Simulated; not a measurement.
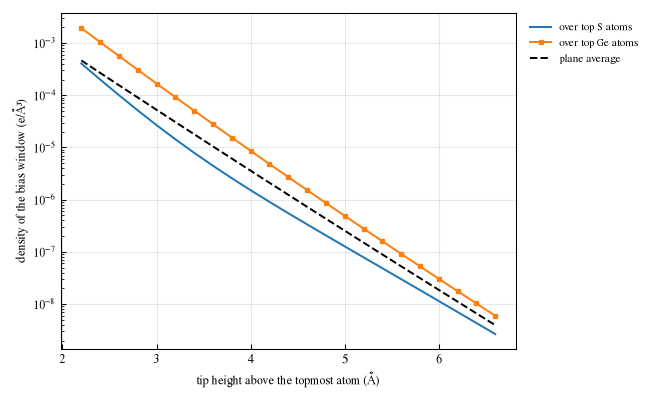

Approach curves over monolayer GeS at a sample bias of −1.45 V.

Model: Tersoff–Hamann, s-wave tip, no tip–sample forces. Zero bias is put in the middle of the gap by convention. Bias windows are sharp sums over the levels of the k mesh.

All numbers here come from DFT PBE+D3(BJ), scalar-relativistic, plane waves, PAW. Cutoff 420 eV, 29 × 25 k-points, Gaussian smearing 0.05 eV, dipole correction. No spin polarisation.

> How fast does the current decay, and what apparent barrier height does that imply?

Near 4 Å the plane average falls as exp(−2.67 z/Å), a factor of 14 per ångström, which gives an apparent barrier of 6.8 eV (0.952 eV Å² times the slope squared). The vacuum level lies 4.08 eV above zero bias. The highest filled states lie 4.89 eV under it. The apparent barrier is above 4.89 eV. At 4 Å the 0.29 eV of states nearest the highest filled state carry 23 % of the density. The value exceeds even the 5.53 eV between the vacuum level and the deepest states of the window, so their depth alone doesn't explain it. States away from the zone centre decay faster, since their momentum along the surface adds to the barrier, and that may account for the rest.

Run times: 3 timed runs behind this (inputs of 4 atoms) needed 15 s to 4 min of wall time each, on one thread of Intel Xeon Platinum 8488C (Sapphire Rapids). Among them: PBE+D3(BJ) relaxation, 15 s. Launch command: `dft run input.yaml --threads 1 --pin off --max-ram 2211MiB --backend cpu --events-out ev --progress --plain --runs-dir out`. The hosts were shared, and the program was a development build.
